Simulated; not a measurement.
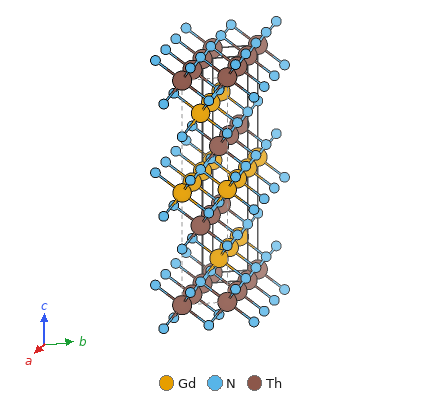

GdThN2 (R-3m, No. 166): the end point of a relaxation in a fixed cell with DFT PBEsol, scalar-relativistic, plane waves, PAW.

```cif
data_structure
_symmetry_space_group_name_H-M 'P 1'
_symmetry_Int_Tables_number 1
_cell_length_a 3.5659
_cell_length_b 3.5659
_cell_length_c 17.3939
_cell_angle_alpha 90.000
_cell_angle_beta 90.000
_cell_angle_gamma 120.000
_cell_volume 191.54
loop_
_atom_site_label
_atom_site_type_symbol
_atom_site_fract_x
_atom_site_fract_y
_atom_site_fract_z
_atom_site_occupancy
Gd1 Gd 0.66667 0.33333 0.83333 1
N1 N 0.00000 0.00000 0.75008 1
N2 N 0.33333 0.66667 0.91658 1
Th1 Th 0.00000 0.00000 0.00000 1
Gd2 Gd 0.33333 0.66667 0.16667 1
N3 N 0.66667 0.33333 0.08342 1
N4 N 0.00000 0.00000 0.24992 1
Th2 Th 0.66667 0.33333 0.33333 1
Gd3 Gd 0.00000 0.00000 0.50000 1
N5 N 0.33333 0.66667 0.41675 1
N6 N 0.66667 0.33333 0.58325 1
Th3 Th 0.33333 0.66667 0.66667 1
```

Question: What will a Z-contrast image along [100] show? Simulated incoherent Z contrast: every atom adds Z^1.7 spread by a probe of 1.14 Å full width; channelling and multiple scattering are left out. The probe carries 15 % of its weight in a tail 2.5 times as wide. The display is stretched by a gamma of 0.65; percentages refer to the linear signal. Shot noise was added.

Answer: The columns repeat on an oblique net of 3.09 × 5.89 Å with an angle of 100° (plane group p2). The brightest columns hold 1 Th per repeat; in falling brightness follow 1 Gd (about 55 %). Brightness is counted from the darkest point of the image. The N columns make no clear peak of their own: they are too faint or too near a brighter column. The shortest distance between visible columns is 3.08 Å in projection. Along the beam the structure repeats every 3.57 Å.

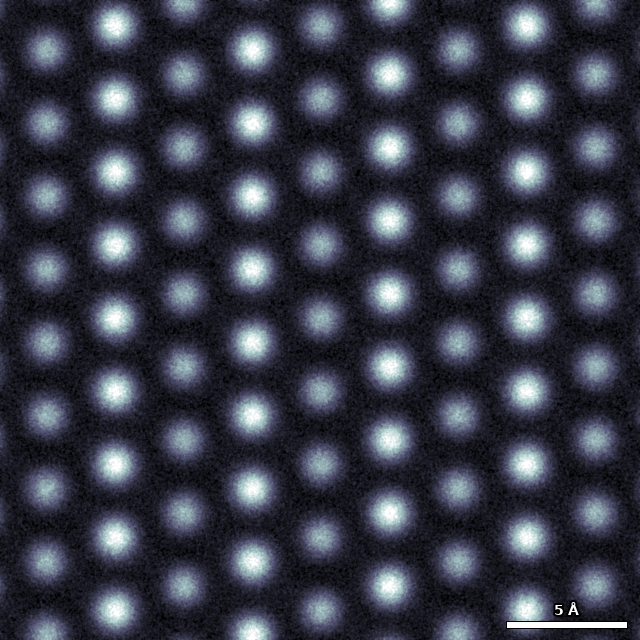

The simulated image.

The PBEsol relaxation behind this (4 atoms in its input) took 14 s (wall time) on 4 threads of Intel Xeon Platinum 8375C (Ice Lake). The command was `dft run input.yaml --threads 4 --pin off --max-ram 8192MiB --backend cpu --events-out ev --progress --plain --runs-dir out`. The host was shared with other jobs. The program was a development build.
